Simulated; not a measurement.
# Si on the Li site in LiF: how the atoms around it move

Si on the Li site in LiF, a crystal with space group Fm3̄m: charge state +1, in a supercell of 54 atoms. The atoms were relaxed with PBEsol.

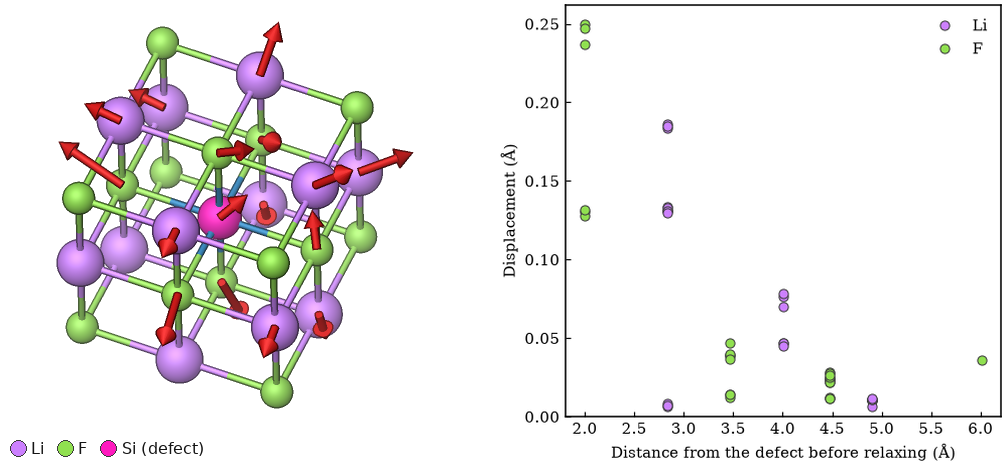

Left: the surroundings of the defect before relaxing, with arrows 6 times as long as the displacements. Right: how far each other atom moves.

The nearest neighbours of the Si atom are six F. Some of them move toward it and others away: F from 2.00 Å to 1.88–2.31 Å. Si itself leaves the site's centre by 0.12 Å. The largest displacement of another atom is 0.25 Å; beyond 4.2 Å, half the shortest distance between a defect and its periodic image, no atom moves by more than 0.04 Å.

Run time: 55 s on 4 threads of Intel Xeon Platinum 8375C at 2.90GHz (Ice Lake), shared host (relaxation of atoms, PBEsol, Li26SiF27, 54 atoms, charge +1, k-mesh 1×1×1, cutoff 420 eV).
